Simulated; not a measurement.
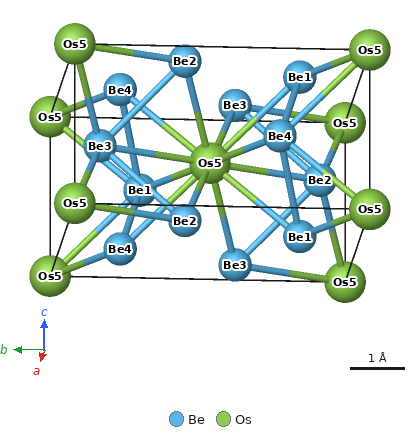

Fig. 1: The structure as given in the input (ball-and-stick view of the cell 2 times as large as that of the calculation, set on its symmetry axes, seen at an oblique angle; atoms are numbered from 1 in the order of the input). An atom can appear more than once, as a periodic image.

Be4Os: band-structure calculation

The run: band-structure calculation of Be4Os (I4/m, 5 atoms in the cell). Method and program: DFT r2SCAN, scalar-relativistic, plane waves, PAW, no spin polarisation.

The structure was made by a generator, so it may or may not be a known phase. Figures and captions count atoms from 1; the log counts them from 0 in places.

Output
```
scf.n_extra_bands = 12 over 12 filled bands (N_el = 24.0): the run solves 24 bands
Engine: dft, x86_64-unknown-linux-gnu
Pseudopotentials: kind: paw
Pseudopotential: Be, paw, valence charge 2, recommended cutoff 500 eV (meta_gga), Be.paw
Pseudopotential: Os, paw, valence charge 16, recommended cutoff 500 eV (meta_gga), Os.paw
Functional definition: r2SCAN
  parameter k0 = 0.174
  parameter k1 = 0.065
  parameter a1 = 4.9479
  exchange = r2scan_x(k0 = k0, k1 = k1, a1 = a1)
  correlation = r2scan_c
Crystal: 5 atoms, lattice volume = 47.886 Å³
Basis set: ecut = 500 eV, 1213 PW (Γ), exchange–correlation on 128×128×128 points (64 copies of the dense FFT grid, shifted against one another)
Bands: 24, of which v1, the nominal top of the filled ones, is band 12 counted from 1 (11 counted from 0)
Symmetry: 8 space group operations
Space group: I4/m (ITA 87), of the structure as read, at distance tolerance 3.6e-5 Å
k-points: 376 of 2744
Non-local potential: Be, projectors of the file, l = 0: 2, l = 1: 2, l = 2: 1
Non-local potential: Os, projectors of the file, l = 0: 3, l = 1: 2, l = 2: 2, l = 3: 1
PAW form: soft (Blöchl's): semilocal exchange-correlation on the pseudo side does not see the compensation charge
PAW frozen core: Be, regenerated for the run's functional (the file was generated under x = pbe(κ = 0.804, μ = 0.2195149727645171), c = pbe(β = 0.06672455060314922))
PAW frozen core: Os, regenerated for the run's functional (the file was generated under x = pbe(κ = 0.804, μ = 0.2195149727645171), c = pbe(β = 0.06672455060314922))
PAW one-centre angular grid: Be, 302 points (default); XC on 255 of its mesh's 2635 points in the sphere
PAW one-centre angular grid: Os, 590 points (default); XC on 160 Gauss nodes
Initial density: superposition of atomic densities (neutral atoms: chi_scale 0, normalization atom), corrected by the library's trained network
Initial wavefunctions: pseudopotential atomic-orbital guess
Functional: x = r2scan, c = r2scan; τ floored in thin density (d = 2e-4 eV/Å³)
SCF iter   1: F=—  HF=-11771.905179 eV  |F-HF|=—  |Δ(HF+E_count)|=         —  Δρ=1.18e-2  dr2=1.13e-1  dr2_τ=1.33e-1  ethr=1.77e-3  ⟨swp⟩=5.7  Hψ=42438  notcnv=0  defer=337
preconditioner: auto → Kerker (q_TF=auto, 2.432 Å⁻¹)  [metal: Δε(μ)=0.062 eV  Ē_g=12.644 eV  σ=0.100 eV  W_gap=0.32  n_scr=16 (ndim 8)  ℏωp=21.5 eV  f_vac=0.000  D(μ)=0.26/eV (n_scr^D=0)]
SCF iter   2: F=—  HF=-11771.945945 eV  |F-HF|=—  |Δ(HF+E_count)|=   4.08e-2  Δρ=6.56e-3  dr2=1.91e-2  dr2_τ=3.18e-3  ethr=4.71e-4  ⟨swp⟩=3.0  Hψ=17513  notcnv=0  defer=1957
SCF iter   3: F=—  HF=-11771.945301 eV  |F-HF|=—  |Δ(HF+E_count)|=   6.45e-4  Δρ=2.82e-3  dr2=4.55e-3  dr2_τ=6.00e-4  ethr=7.97e-5  ⟨swp⟩=1.0  Hψ=7067  notcnv=0  defer=1957
SCF iter   4: F=—  HF=-11771.944674 eV  |F-HF|=—  |Δ(HF+E_count)|=   6.27e-4  Δρ=3.53e-4  dr2=3.99e-5  dr2_τ=3.13e-6  ethr=1.90e-5  ⟨swp⟩=2.2  Hψ=9644  notcnv=0  defer=1957
SCF iter   5: F=—  HF=-11771.944674 eV  |F-HF|=—  |Δ(HF+E_count)|=   4.89e-8  Δρ=4.16e-5  dr2=6.76e-7  dr2_τ=7.94e-8  ethr=1.66e-7  ⟨swp⟩=2.3  Hψ=10037  notcnv=0  defer=1957
SCF iter   6: F=-11771.944674 eV  HF=-11771.944674 eV  |F-HF|=1.01e-8  |Δ(HF+E_count)|=   2.21e-8  Δρ=9.99e-6  dr2=4.61e-8  dr2_τ=2.68e-9  ethr=4.17e-10  ⟨swp⟩=11.7  Hψ=55427  notcnv=0
SCF 1 converged in 6 iterations: F = -11771.944674 eV  dr2 = 4.61e-8
  greatest PAW one-centre occupation: 1.000 electrons in one spin orbital (limit 2), on the Os atom at site 4 (counted from 0), in its partial waves of l = 0
```

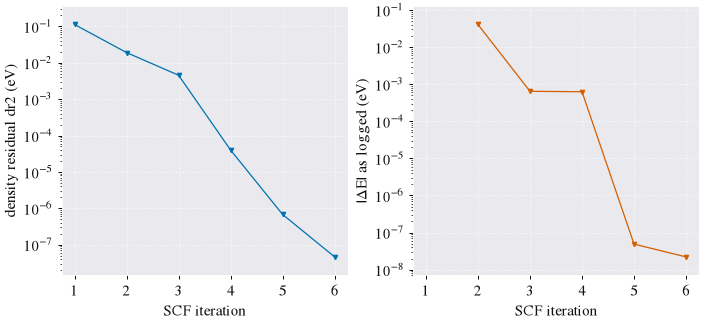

Fig. 2: Convergence of the self-consistent field: density residual dr2 and size of the energy change against the SCF iteration. The residual falls at every step.

```
NSCF: frozen V_eff on 115 k-points
NSCF: frozen V_eff on 657 k-points
SCF converged after 6 iterations
Free energy (F): -11771.944674 eV
Harris-Foulkes:  -11771.944674 eV  (|F-HF|=1.01e-8)
Internal energy: -11771.943715 eV  (E = F + TS)
E sigma→0 (E₀):  -11771.944194 eV
Entropy (-TS):   -0.000959 eV (-0.192 meV/atom)
Fermi energy:    12.356318 eV
--- Per-component energies (eV) ---
  E_band       = -225.936156
  E_kinetic    = 644.582734
  E_local      = -1716.699814  (includes V_loc(G=0)·N_el)
  E_nonlocal   = 16.353429
  E_hartree    = 717.173627
  E_xc         = -328.728033
  E_vxc        = -404.343855  (∫ρ·V_xc dr)
  E_paw        = -9283.143972  (= ΣΔE_a)
  E_vpaw       = -222.742348  (= ΣTr[D̂ρ^β])
  E_aug_tail   = -0.000176  (compensation charges beyond the density's cutoff)
  E_vtau       = 22.568567  (kinetic-family band-sum trace: ∫τ·v_τ [+ j·A + Jᵃ·Aᵃ] dr)
  E_ewald      = -1821.048389
  E_core_change = -0.433121  (= ΣΔE_core)
  E_smearing   = -0.000959  (= −TS)
  E_closure    = 0.000000  (closes the sum)
  Σ components = -11771.944674   (vs F -11771.944674, Δ=0.00e0)
--- Forces (eV/Å), atoms counted from 1 ---
  atom   1  Be     0.01669353    -0.05998315     0.00000000
  atom   2  Be     0.05998315     0.01669353    -0.00000000
  atom   3  Be    -0.05998315    -0.01669353     0.00000000
  atom   4  Be    -0.01669353     0.05998315     0.00000000
  atom   5  Os    -0.00000000    -0.00000000     0.00000000
  max |Σ_I F_I| component: 2.78e-17 eV/Å
--- Stress (GPa, compression-positive) ---
       -1.529305       0.000000       0.000000
       -0.000000      -1.529305       0.000000
        0.000000      -0.000000      -1.616112
  P = ⅓ Tr σ = -1.5582 GPa (-15.582 kbar)
--- Band table (eV; the first three rows and the last of 376) ---
  k-point 0: bands = ["-75.2938", "-34.1681", "-34.1331", "-34.1331", "1.1759", "6.2632", "7.1985", "9.7113", "10.0358", "10.0358", "10.6242", "10.6242", "12.1504", "17.0293", "17.8306", "19.8436", "19.8436", "21.0493", "21.0493", "22.6923", "23.1393", "23.5433", "23.5433", "23.6253"]
  k-point 1: bands = ["-75.2938", "-34.1681", "-34.1334", "-34.1331", "1.2249", "6.2564", "7.1451", "9.5810", "10.0191", "10.0749", "10.3754", "10.7869", "12.4321", "16.9351", "17.8755", "19.7746", "19.9148", "20.4834", "21.0929", "22.6575", "23.1500", "23.2744", "23.9739", "24.2515"]
  k-point 2: bands = ["-75.2938", "-34.1682", "-34.1342", "-34.1331", "1.3707", "6.1797", "7.0368", "9.3462", "9.9624", "9.9732", "10.1889", "11.1056", "12.8934", "16.7668", "17.9954", "19.5392", "19.6025", "20.0887", "21.2296", "22.2499", "22.7818", "24.2565", "24.3308", "25.0681"]
  k-point 375: bands = ["-75.2937", "-34.1697", "-34.1384", "-34.1384", "4.6858", "4.7517", "6.2998", "6.2998", "9.6974", "10.3551", "10.9287", "10.9287", "12.8076", "13.4661", "20.1204", "20.1204", "20.6733", "21.6787", "22.5021", "22.5021", "24.8230", "24.8230", "25.1982", "26.3893"]
--- Löwdin populations: 5 sites ---
  site symbol       q [e]
     0     Be      1.0911
     1     Be      1.0911
     2     Be      1.0911
     3     Be      1.0911
     4     Os     17.2006
  spilling = 0.101467 (of n_electrons = 24.000000)
--- Bader charges: 5 sites ---
  site symbol  charge [e]  shift [e]
     0     Be      1.4832     0.0002
     1     Be      1.4831     0.0002
     2     Be      1.4831     0.0002
     3     Be      1.4831     0.0002
     4     Os     -5.9325     0.0007
  estimated error of the sums over rays = 4.5e-4 e
```

File bader_charges.tsv
```
# site	symbol	x_ang	y_ang	z_ang	partial_charge_e	electrons	volume_ang3	relative_density_drop	shared_charge_e	partial_wave_shift_e
# quadrature_error_electrons = 4.5e-4
0	Be	-0.6122	1.6432	1.5463	1.48316	2.51684	2.56	-	1.48316	0.00017
1	Be	1.1392	2.1702	0.0000	1.48310	2.51690	2.56	-	1.48310	0.00017
2	Be	1.6432	0.6122	1.5463	1.48313	2.51687	2.56	-	1.48313	0.00017
3	Be	3.3947	1.1392	0.0000	1.48312	2.51688	2.56	-	1.48312	0.00017
4	Os	0.0000	0.0000	0.0000	-5.93251	81.93251	37.63	-	-5.93251	0.00069
```

File populations.tsv
```
# site	symbol	l	j	q
# orbitals = lowdin
# n_electrons = 24.000000
# spilling = 0.101467
0	Be	0_2S	-	1.091053
1	Be	0_2S	-	1.091053
2	Be	0_2S	-	1.091053
3	Be	0_2S	-	1.091053
4	Os	0_5S	-	1.988552
4	Os	0_6S	-	1.291222
4	Os	1_5P	-	5.993468
4	Os	2_5D	-	7.927337
```

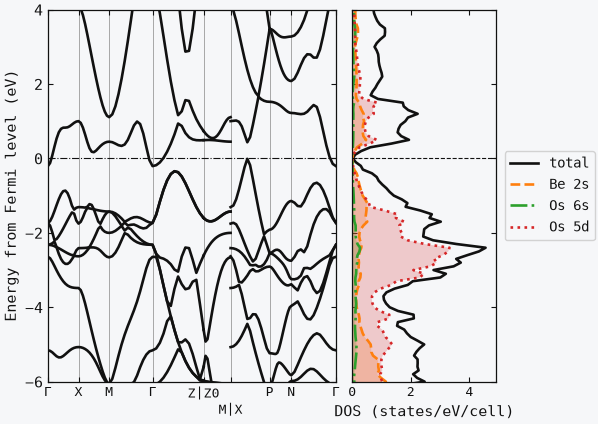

Fig. 3: Band structure along Γ–X–M–Γ–Z|Z0–M|X–P–N–Γ and density of states (projected on Löwdin-orthogonalised atomic shells), with energies from the Fermi level. Bands cross the Fermi level: a metal at this level of theory.

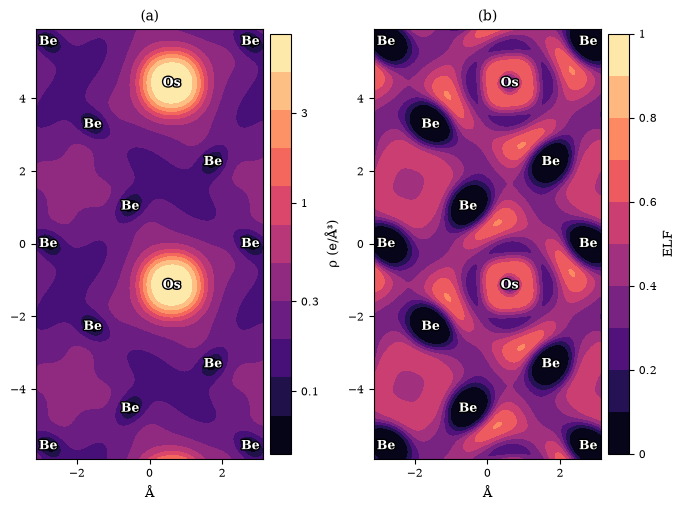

Fig. 4: (a) valence pseudo-density; (b) electron localisation function on the (001) plane of the conventional cell. Be–Os (2.45 Å): the density is about 0.46 e/Å³ at the midpoint; the ELF is about 0.40 at the midpoint (no shared electron pair). Away from the nuclei the density in this plane falls to 0.16 e/Å³ at its lowest. The strong features right at Os lie inside the PAW spheres (semicore, d or f shells) and say nothing about bonding. Core electrons are frozen (PAW), so the fields are smoothed inside the atomic spheres.

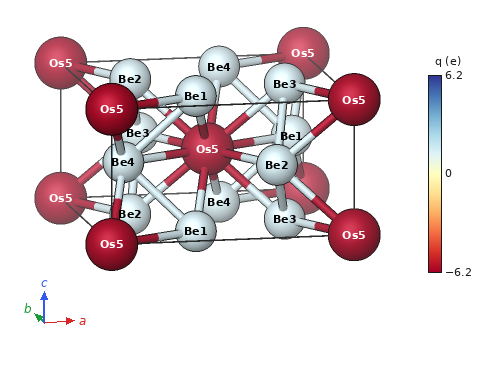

Fig. 5: Bader charges, as the colour of each atom (ball-and-stick view of the cell 2 times as large as that of the calculation, set on its symmetry axes, seen slightly off an axis; atoms are numbered from 1 in the order of the input). By element: Be +1.48 and Os −5.93 e.

The run was set up as follows.

Input file
```yaml
crystal:
  lattice:
    - [-2.7824491029, 2.7824491029, 1.5462903516]
    - [2.7824491029, -2.7824491029, 1.5462903516]
    - [2.7824491029, 2.7824491029, -1.5462903516]
  atoms:
    - { symbol: Be, position: [0.7952838491, 0.389980178, 0.1852640271] }
    - { symbol: Be, position: [0.389980178, 0.2047161509, 0.5946963288] }
    - { symbol: Be, position: [0.610019822, 0.7952838491, 0.4053036712] }
    - { symbol: Be, position: [0.2047161509, 0.610019822, 0.8147359729] }
    - { symbol: Os, position: [0.0, 0.0, 0.0] }
basis:
  ecutwfc: 500
kpoints:
  mp_grid: { grid: [14, 14, 14] }
  band_path:
    path:
      - [[0.0, 0.0, 0.0], [-0.5, 0.5, 0.0], [-0.5, 0.5, 0.5], [0.0, 0.0, 0.0], [-0.32720895, -0.32720895, 0.32720895]]
      - [[-0.67279105, 0.32720895, 0.67279105], [-0.5, 0.5, 0.5]]
      - [[-0.5, 0.5, 0.0], [-0.75, 0.25, 0.25], [-0.5, 0.0, 0.5], [0.0, 0.0, 0.0]]
    npoints: 14
hamiltonian:
  xc: r2scan
scf:
  occupations: { method: gaussian, width: 0.1 }
  n_extra_bands: 12
output:
  forces: true
  stress: true
  eigenvalues: true
  populations: true
  dos: { projected: true, de: 0.02, nscf_kmesh: { grid: [17, 17, 17] } }
  bader: true
  write_density: true
  write_potential: true
  elf: true
  volumetric_format: npy
```

Launched with:
```bash
dft run input.yaml --threads 1 --pin off --max-ram 2560MiB --backend cpu --events-out ev --progress --plain --runs-dir out
```

Results in brief

- outcome: converged
- space group (tolerance 0.01 Å): I4/m (87)
- electrons treated: 24
- free energy: −11771.9447 eV
- Fermi energy: 12.356 eV
- gap on the k-point mesh: none (metallic)
- pressure: −1.56 GPa
- largest force (length of the vector): 0.062 eV/Å
- hardware: 1 thread of Intel Xeon @ 2.70GHz, 189 GiB of memory available, shared host
- wall time: 2.4 min
- peak memory: 0.96 GiB

Remarks

Spin–orbit coupling is left out, which matters for Os.
